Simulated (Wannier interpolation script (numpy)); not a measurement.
# How TlBiSe₂ turns charge current into spin current

TlBiSe₂ in the trigonal space group R3̄m, with a = 4.282 Å and c = 22.755 Å. The sum runs over 48 × 48 × 48 k-points of a Wannier model, built from a PBE run with spin–orbit coupling in Quantum ESPRESSO on 3 × 3 × 3 points, with Fermi occupations at 300 K. Here σ^z_xy means spin along z carried along x by a field along y, in units of (ħ/e) S/cm; papers that use ħ/2e print twice the number. Here x lies along a and z along c. The zero of the axis lies in the band gap.

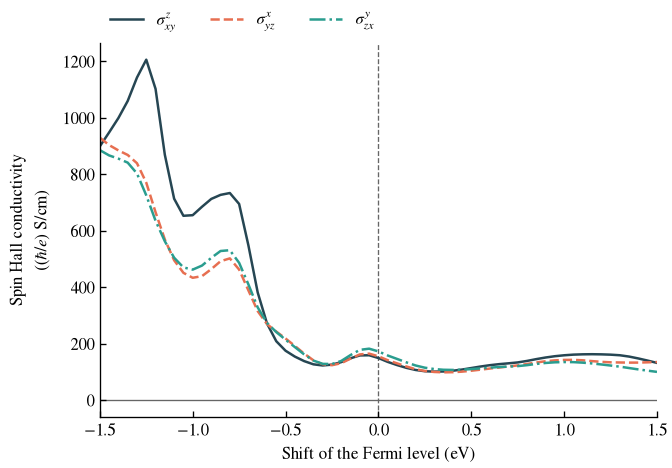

With the Fermi level in the gap the component σ^z_xy is 149 (ħ/e) S/cm, a value that isn't quantised. σ^z_xy keeps its sign over the range shown. σ^z_xy lies farthest from zero at −1.25 eV, with 1210 (ħ/e) S/cm. The unnamed code, with its own potentials, gives 87 (ħ/e) S/cm for the same cell (σ^z_xy), so the digits say more than the method can. Small kinks in the curve can come from the finite mesh. The other components shown are σ^x_yz = 155 and σ^y_zx = 173 (ħ/e) S/cm at the Fermi level. The horizontal axis shifts the Fermi level through fixed bands, a rough stand-in for doping or alloying. Impurity scattering (skew scattering, side jump) isn't included.

Values given without a source come from calculations.

Wall times in the study that this comes from, which may hold more runs than are used here (PBE, spin-orbit, TlBiSe2, 4 atoms, cutoff 884.4 eV), on shared hosts:

| program | run | k-mesh | hardware | wall time |
| --- | --- | --- | --- | --- |
| Quantum ESPRESSO's pw.x | SCF | 5×5×5 | 4 MPI ranks of Intel Xeon 6975P-C (Granite Rapids) | 4.5 min |
| Quantum ESPRESSO's pw.x | states at fixed density | 3×3×3 | 4 MPI ranks of Intel Xeon 6975P-C (Granite Rapids) | 4.6 min |
| Wannier interpolation script | sums over meshes up to 48×48×48 | 3×3×3 | 4 threads of Intel Xeon 6975P-C (Granite Rapids) | 26 s |

Each time is that of one step. Some steps read the files of earlier runs, which need not all be listed here.
